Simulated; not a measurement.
**Single-point calculation of AlZnB$_{2}$H$_{5}$**

System: AlZnB$_{2}$H$_{5}$, multiplicity 3.
Method: UKS r2SCAN50/ANO-RCC-VTZP.

Some settings of this run were made unusual or wrong on purpose. The geometry comes from this level: PBE0-D4/def2-TZVP. Figures and captions count atoms from 1; the log counts them from 0 in places.

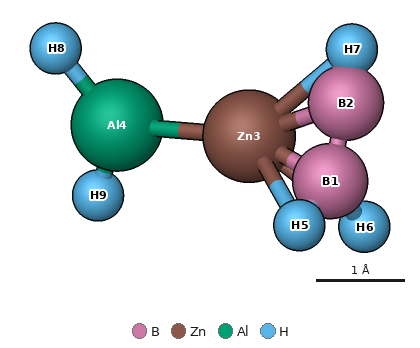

Figure 1. The structure (ball-and-stick view, seen at a tilt; atoms are numbered from 1 in the order of the input). Sticks mark near contacts. Bond lengths as drawn: Al–H 0.95 to 1.15 Å, Al–Zn 1.85 Å, B–B 0.91 Å, B–H 0.62 to 0.96 Å, B–Zn 1.34 to 1.44 Å and H–Zn 1.68 to 1.73 Å.

The input:
```yaml
crystal:
  periodic: [false, false, false]
  atoms:
    - {symbol: B, position_ang: [0.357170, 0.833384, -0.907144]}
    - {symbol: B, position_ang: [1.066780, 0.256442, -0.910011]}
    - {symbol: Zn, position_ang: [0.024546, -0.073102, 0.022888]}
    - {symbol: Al, position_ang: [-0.986364, -1.027189, 1.250149]}
    - {symbol: H, position_ang: [-0.264288, 0.958555, -1.335006]}
    - {symbol: H, position_ang: [0.370020, 1.546320, -0.268287]}
    - {symbol: H, position_ang: [1.510425, -0.166637, -0.850752]}
    - {symbol: H, position_ang: [-0.982455, -2.167231, 1.133397]}
    - {symbol: H, position_ang: [-1.638576, -0.503556, 1.703047]}
basis:
  gaussian: {orbitals: ANO-RCC-VTZP}
magnetization: {spin_polarized: true, initial_magnetization: 2}
hamiltonian: {xc: {name: r2SCAN50}}
output: {forces: true}
```

Hardware: 2 threads of Arm Neoverse V1, 23 GiB of memory available, shared host.

Run as:
```bash
dft run in.yaml --threads 2 --pin off --events-out ev --progress --plain --max-ram 4352MiB
```

What the program printed:
```
Functional definition: r2SCAN50
  name "r2SCAN50"
  cite "Bursch, Neugebauer, Ehlert & Grimme, J. Chem. Phys. 156, 134105 (2022) doi:10.1063/5.0086040"
  cite "Furness, Kaplan, Ning, Perdew & Sun, J. Phys. Chem. Lett. 11, 8208 (2020) doi:10.1021/acs.jpclett.0c02405"
  cite "Furness, Kaplan, Ning, Perdew & Sun, J. Phys. Chem. Lett. 11, 9248 (2020) doi:10.1021/acs.jpclett.0c03077"
  parent r2scan
  parameter a = 0.5
  parameter k0 = 0.174
  parameter k1 = 0.065
  parameter a1 = 4.9479
  exchange = (1 - a)*r2scan_x(k0 = k0, k1 = k1, a1 = a1) + a*exact_x
  correlation = r2scan_c
2004 factors; their error is unknown
mean field evaluation 1: about -56814.0948 eV, gradient 9.4e1 eV
mean field evaluation 2: about -56675.3378 eV, gradient 1.7e2 eV
mean field evaluation 4: about -56843.6715 eV, gradient 3.0e1 eV
mean field evaluation 8: about -56845.5422 eV, gradient 5.1e-1 eV
mean field evaluation 16: about -56845.8170 eV, gradient 4.7e-3 eV
mean field -56845.81701078 eV, -2089.0452436675 hartree, gradient 1.1e-5 eV, S^2 2.007282; 0 other end points of the search recorded, 0 dependent functions left out
the calculation of the forces begins
reference -56845.81703114 eV, -2089.0452444156 hartree; 30, 28 occupied and 193, 195 virtual orbitals, 2004 factors
Total energy: -56845.81703114 eV, -2089.0452444156 hartree
Relativity: scalar
Atom 0 at     0.357170     0.833384    -0.907144 Å, force   -29.838338    59.118249   -10.554619 eV/Å
Atom 1 at     1.066780     0.256442    -0.910011 Å, force    24.360057     4.633354   -20.343448 eV/Å
Atom 2 at     0.024546    -0.073102     0.022888 Å, force   -18.178714   -21.111798    28.777812 eV/Å
Atom 3 at    -0.986364    -1.027189     1.250149 Å, force    17.710844   -11.075435    -7.785573 eV/Å
Atom 4 at    -0.264288     0.958555    -1.335006 Å, force   -25.803964     6.331094   -17.894763 eV/Å
Atom 5 at     0.370020     1.546320    -0.268287 Å, force     0.661052     7.467680     5.762378 eV/Å
Atom 6 at     1.510425    -0.166637    -0.850752 Å, force    55.155413   -50.440624     6.425483 eV/Å
Atom 7 at    -0.982455    -2.167231     1.133397 Å, force     0.479187   -15.412740    -1.805842 eV/Å
Atom 8 at    -1.638576    -0.503556     1.703047 Å, force   -24.545537    20.490220    17.418572 eV/Å
Dipole moment:     0.067879     0.120675     0.065789 e Å
```

Outcome:

```tsv
quantity	value
outcome	converged
total energy	−56845.8170 eV
⟨S²⟩	2.007
SCF solution under orbital rotations	stable
largest force (length of the vector)	75.018 eV/Å
dipole moment	0.74 D
wall time	55 s (CPU time 1.8 min)
peak memory	1.2 GiB
```

This input holds a deliberate fault: squeeze. The run converged all the same; its numbers are those of the faulty input and shouldn't be used.
